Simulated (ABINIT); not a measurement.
## Run report: Cl, positron calculation (part 1 of 2)

Cl (4 atoms in the cell), computed with Kohn-Sham DFT of a periodic cell, LDA, JTH PAW LDA v2.0, no spin polarisation (ABINIT 10.8.3).

The structure derives from an entry of the Crystallography Open Database.

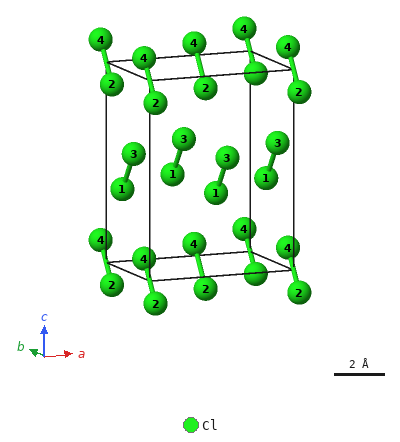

The input geometry (ball-and-stick view of the cell 2 times as large as that of the calculation, set on its symmetry axes, seen slightly off an axis; atoms are numbered from 1 in the order of the input). An atom can appear more than once, as a periodic image. Near neighbours in the periodic cell (some may lie outside the picture): Cl has 1 Cl at 2.02 Å.

**The input**
```
# Datasets
ndtset 2

# Pseudopotentials
pp_dirpath "./"
pseudos "Cl.LDA_PW-JTH.xml"

# Structure
acell 3.8669787949 3.8669787949 8.21 Angstrom
rprim
     0.8132964174    -0.5818495832     0.0000000000
     0.8132964174     0.5818495832     0.0000000000
     0.0000000000     0.0000000000     1.0000000000
ntypat 1
znucl 17
natom 4
typat 1 1 1 1
chkprim 0
chksymtnons 0
tolsym 1.0e-6
xred
   0.3700000000   0.6300000000   0.4000000000
   0.1300000000   0.8700000000   0.9000000000
   0.6300000000   0.3700000000   0.6000000000
   0.8700000000   0.1300000000   0.1000000000

# Plane-wave basis
ecut 19.0
pawecutdg 38.0

# Exchange and correlation
ixc 7

# SCF cycle
nstep 80

# Output
iomode 3
prteig 0
prtebands 0
prtwf 0

# Dataset 1: electrons
kptopt1 1
ngkpt1 5 5 3
nshiftk1 1
shiftk1 0.0 0.0 0.0
nband1 18
occopt1 3
tsmear1 0.05 eV
tolvrs1 1.0e-10
prtden1 1

# Dataset 2: positron in the electrons' density
positron2 1
ixcpositron2 1
getden2 1
kptopt2 0
nkpt2 1
kpt2 0.0 0.0 0.0
nband2 1
occopt2 2
occ2 1.0
posocc2 1.0
toldfe2 1.0e-7
nline2 10
nnsclo2 2
optforces2 0
optstress2 0
prtden2 0
```

Machine: 1 thread of AMD EPYC (Zen 5), 32 GiB of memory available, shared host.

Launch command:
```bash
abinit run.abi > log 2>&1
```

**Output**
```
.Version 10.8.3 of ABINIT
 DATASET    1 : space group Cm c a (# 64); Bravais oC (1-face-center ortho.)
================================================================================
 Values of the parameters that define the memory need for DATASET  1.
     intxc =       0    ionmov =       0      iscf =      17    lmnmax =       8
     lnmax =       4     mgfft =      64  mpssoang =       2    mqgrid =    4306
     natom =       4  nloc_mem =       2    nspden =       1   nspinor =       1
    nsppol =       1      nsym =       8    n1xccc =       1    ntypat =       1
    occopt =       3   xclevel =       1
       mpw =        3126          nfft =       57600          nkpt =          18
 PAW method is used; the additional fine FFT grid is defined by:
   mgfftf=        90    nfftf =    182250
================================================================================
================================================================================

 DATASET    2 : space group Cm c a (# 64); Bravais oC (1-face-center ortho.)
================================================================================
 Values of the parameters that define the memory need for DATASET  2.
     intxc =       0    ionmov =       0      iscf =      17    lmnmax =       8
     lnmax =       4     mgfft =      64  mpssoang =       2    mqgrid =    4306
     natom =       4  nloc_mem =       2    nspden =       1   nspinor =       1
    nsppol =       1      nsym =       8    n1xccc =       1    ntypat =       1
    occopt =       2   xclevel =       1
       mpw =        1561          nfft =       57600          nkpt =           1
 PAW method is used; the additional fine FFT grid is defined by:
   mgfftf=        90    nfftf =    182250
================================================================================
================================================================================

--------------------------------------------------------------------------------
------------- Echo of variables that govern the present computation ------------
--------------------------------------------------------------------------------
 -outvars: echo values of preprocessed input variables --------
            acell      7.3075308571E+00  7.3075308571E+00  1.5514651494E+01 Bohr
              amu      3.54527000E+01
          chkprim           0
      chksymtnons           0
             ecut      1.90000000E+01 Hartree
           getden1          0
           getden2          1
              ixc           7
           jdtset        1    2
           kptopt1          1
           kptopt2          0
         kptrlatt        5    0    0      0    5    0      0    0    3
          kptrlen1     3.65376543E+01
          kptrlen2     3.00000000E+01
            natom           4
            nband1         18
            nband2          1
           ndtset           2
            ngfft          30      30      64
          ngfftdg          45      45      90
             nkpt1         18
             nkpt2          1
            nline1          4
            nline2         10
           nnsclo1          0
           nnsclo2          2
            nstep          80
             nsym           8
           ntypat           1
           occopt1          3
           occopt2          2
        optforces1          2
        optforces2          0
        optstress1          1
        optstress2          0
        pawecutdg      3.80000000E+01 Hartree
         positron1          0
         positron2          1
           prtden1          1
           prtden2          0
        prtebands           0
           prteig           0
            prtwf           0
            rprim      8.1329641740E-01 -5.8184958320E-01  0.0000000000E+00
                       8.1329641740E-01  5.8184958320E-01  0.0000000000E+00
                       0.0000000000E+00  0.0000000000E+00  1.0000000000E+00
           shiftk1     0.00000000E+00  0.00000000E+00  0.00000000E+00
           shiftk2     5.00000000E-01  5.00000000E-01  5.00000000E-01
          spgroup          64
           toldfe1     0.00000000E+00 Hartree
           toldfe2     1.00000000E-07 Hartree
           tolsym      1.00000000E-06
           tolvrs1     1.00000000E-10
           tolvrs2     0.00000000E+00
           tsmear1     1.83746611E-03 Hartree
           tsmear2     1.00000000E-02 Hartree
            typat      1  1  1  1
           useylm           1
           xangst      3.1450000001E+00  5.8500000001E-01  3.2840000000E+00
                       3.1450000001E+00  1.6650000000E+00  7.3890000000E+00
                       3.1450000001E+00 -5.8500000001E-01  4.9260000000E+00
                       3.1450000001E+00 -1.6650000000E+00  8.2100000000E-01
            xcart      5.9431886661E+00  1.1054897837E+00  6.2058605975E+00
                       5.9431886661E+00  3.1463939997E+00  1.3963186344E+01
                       5.9431886661E+00 -1.1054897837E+00  9.3087908962E+00
                       5.9431886661E+00 -3.1463939997E+00  1.5514651494E+00
             xred      3.7000000000E-01  6.3000000000E-01  4.0000000000E-01
                       1.3000000000E-01  8.7000000000E-01  9.0000000000E-01
                       6.3000000000E-01  3.7000000000E-01  6.0000000000E-01
                       8.7000000000E-01  1.3000000000E-01  1.0000000000E-01
            znucl       17.00000

================================================================================

 chkinp: Checking input parameters for consistency, jdtset=   1.

 chkinp: Checking input parameters for consistency, jdtset=   2.

================================================================================
== DATASET  1 ==================================================================

--- !DatasetInfo
iteration_state: {dtset: 1, }
dimensions: {natom: 4, nkpt: 18, mband: 18, nsppol: 1, nspinor: 1, nspden: 1, mpw: 3126, }
cutoff_energies: {ecut:  19.0, pawecutdg:  38.0, }
electrons: {nelect:   2.80000000E+01, charge:   0.00000000E+00, occopt:   3.00000000E+00, tsmear:   1.83746611E-03, }
meta: {optdriver: 0, ionmov: 0, optcell: 0, iscf: 17, paral_kgb: 0, }
...

 Exchange-correlation functional for the present dataset will be:
  LDA: Perdew-Wang 92 LSD fit to Ceperley-Alder data - ixc=7
  J.P.Perdew and Y.Wang, PRB 45, 13244 (1992)

 Real(R)+Recip(G) space primitive vectors, cartesian coordinates (Bohr,Bohr^-1):
 R(1)=  5.9431887 -4.2518838  0.0000000  G(1)=  0.0841299 -0.1175949  0.0000000
 R(2)=  5.9431887  4.2518838  0.0000000  G(2)=  0.0841299  0.1175949  0.0000000
 R(3)=  0.0000000  0.0000000 15.5146515  G(3)=  0.0000000  0.0000000  0.0644552
 Unit cell volume ucvol=  7.8410265E+02 bohr^3
 Angles (23,13,12)=  9.00000000E+01  9.00000000E+01  7.11614758E+01 degrees

 Coarse grid specifications (used for wave-functions):

 getcut: wavevector=  0.0000  0.0000  0.0000  ngfft=  30  30  64
         ecut(hartree)=     19.000   => boxcut(ratio)=   2.09235

 Fine grid specifications (used for densities):

 getcut: wavevector=  0.0000  0.0000  0.0000  ngfft=  45  45  90
         ecut(hartree)=     38.000   => boxcut(ratio)=   2.09047

--- Pseudopotential description ------------------------------------------------
- pspini: atom type   1  psp file is ./Cl.LDA_PW-JTH.xml
 Pseudopotential format is: paw10
 basis_size (lnmax)=  4 (lmn_size=  8), orbitals=   0   0   1   1
 Spheres core radius: rc_sph= 1.80364889
 Shapefunction is SIN type: shapef(r)=[sin(pi*r/rshp)/(pi*r/rshp)]**2
 Radius for shape functions =  1.25423680
 Compensation charge density is not taken into account in XC energy/potential

   4.85264997E+02                                ecore*ucvol(ha*bohr**3)
--------------------------------------------------------------------------------

================================================================================

--- !BeginCycle
iteration_state: {dtset: 1, }
solver: {iscf: 17, nstep: 80, nline: 4, wfoptalg: 10, }
tolerances: {tolvrs: 1.00E-10, }
...

     iter   Etot(hartree)      deltaE(h)  residm     nres2
 ETOT  1  -60.632926593688    -6.063E+01 4.724E-02 8.144E+00
 ETOT  2  -60.654698039519    -2.177E-02 5.402E-03 5.924E-01
 ETOT  3  -60.652829762405     1.868E-03 8.251E-04 1.974E-02
 ETOT  4  -60.652820459179     9.303E-06 8.320E-04 3.255E-03
 ETOT  5  -60.652823388799    -2.930E-06 5.507E-04 1.966E-04
 ETOT  6  -60.652823901373    -5.126E-07 4.005E-04 3.379E-05
 ETOT  7  -60.652824051798    -1.504E-07 3.770E-04 1.872E-06
 ETOT  8  -60.652824042565     9.233E-09 2.079E-04 1.850E-07
 ETOT  9  -60.652824029635     1.293E-08 1.500E-04 9.832E-09
 ETOT 10  -60.652824019818     9.818E-09 7.083E-05 1.625E-09
 ETOT 11  -60.652824010636     9.182E-09 4.635E-05 1.725E-10
 ETOT 12  -60.652824002701     7.935E-09 5.046E-05 4.085E-11

 At SCF step   12       nres2   =  4.08E-11 < tolvrs=  1.00E-10 =>converged.

 Cartesian components of stress tensor (hartree/bohr^3)
  sigma(1 1)=  4.44404950E-05  sigma(3 2)=  0.00000000E+00
  sigma(2 2)=  9.35363956E-05  sigma(3 1)=  0.00000000E+00
  sigma(3 3)=  1.12282522E-04  sigma(2 1)=  0.00000000E+00

--- !ResultsGS
iteration_state: {dtset: 1, }
comment   : Summary of ground state results
lattice_vectors:
- [  5.9431887,  -4.2518838,   0.0000000, ]
- [  5.9431887,   4.2518838,   0.0000000, ]
- [  0.0000000,   0.0000000,  15.5146515, ]
lattice_lengths: [   7.30753,    7.30753,   15.51465, ]
lattice_angles: [ 90.000,  90.000,  71.161, ] # degrees, (23, 13, 12)
lattice_volume:   7.8410265E+02
convergence: {deltae:  7.935E-09, res2:  4.085E-11, residm:  5.046E-05, diffor: null, }
etotal    :  -6.06528240E+01
entropy   :   0.00000000E+00
fermie    :   3.26506635E-02
cartesian_stress_tensor: # hartree/bohr^3
- [  4.44404950E-05,   0.00000000E+00,   0.00000000E+00, ]
- [  0.00000000E+00,   9.35363956E-05,   0.00000000E+00, ]
- [  0.00000000E+00,   0.00000000E+00,   1.12282522E-04, ]
pressure_GPa:  -2.4543E+00
xred      :
- [  3.7000E-01,   6.3000E-01,   4.0000E-01, Cl]
- [  1.3000E-01,   8.7000E-01,   9.0000E-01, Cl]
- [  6.3000E-01,   3.7000E-01,   6.0000E-01, Cl]
- [  8.7000E-01,   1.3000E-01,   1.0000E-01, Cl]
cartesian_forces: # hartree/bohr
- [  1.84824640E-19,  -3.07675472E-03,   3.47338253E-04, ]
- [  6.95377279E-20,   3.07675472E-03,   3.47338253E-04, ]
- [ -7.64044231E-20,   3.07675472E-03,  -3.47338253E-04, ]
- [ -1.77957945E-19,  -3.07675472E-03,  -3.47338253E-04, ]
force_length_stats: {min:   3.09629835E-03, max:   3.09629835E-03, mean:   3.09629835E-03, }
...

 Integrated electronic density in atomic spheres:
 ------------------------------------------------
 Atom  Sphere_radius  Integrated_density
    1        1.80365          4.27177977
    2        1.80365          4.27436387
    3        1.80365          4.27177977
    4        1.80365          4.27436387

================================================================================

 ----iterations are completed or convergence reached----

 Mean square residual over all n,k,spin=   24.752E-08; max=  50.459E-06
 reduced coordinates (array xred) for    4 atoms
       0.370000000000      0.630000000000      0.400000000000
       0.130000000000      0.870000000000      0.900000000000
       0.630000000000      0.370000000000      0.600000000000
       0.870000000000      0.130000000000      0.100000000000
 rms dE/dt=  1.1125E-02; max dE/dt=  1.3082E-02; dE/dt below (all hartree)
    1      -0.013082003515      0.013082003515     -0.005388831943
    2       0.013082003515     -0.013082003515     -0.005388831943
    3       0.013082003515     -0.013082003515      0.005388831943
    4      -0.013082003515      0.013082003515      0.005388831943

 cartesian coordinates (angstrom) at end:
    1      3.14500000005394     0.58500000001451     3.28400000000000
    2      3.14500000005394     1.66500000004129     7.38900000000000
    3      3.14500000005394    -0.58500000001451     4.92600000000000
    4      3.14500000005394    -1.66500000004129     0.82100000000000

 cartesian forces (hartree/bohr) at end:
    1      0.00000000000000    -0.00307675472359     0.00034733825283
    2      0.00000000000000     0.00307675472359     0.00034733825283
    3     -0.00000000000000     0.00307675472359    -0.00034733825283
    4     -0.00000000000000    -0.00307675472359    -0.00034733825283
 frms,max,avg= 1.7876487E-03 3.0767547E-03   0.000E+00  0.000E+00  0.000E+00 h/b
```

The ABINIT run behind this (4 atoms in its input) took 16 s of wall time on one thread of AMD EPYC 9R45 (Zen 5). The machine was shared, so the time is rough.
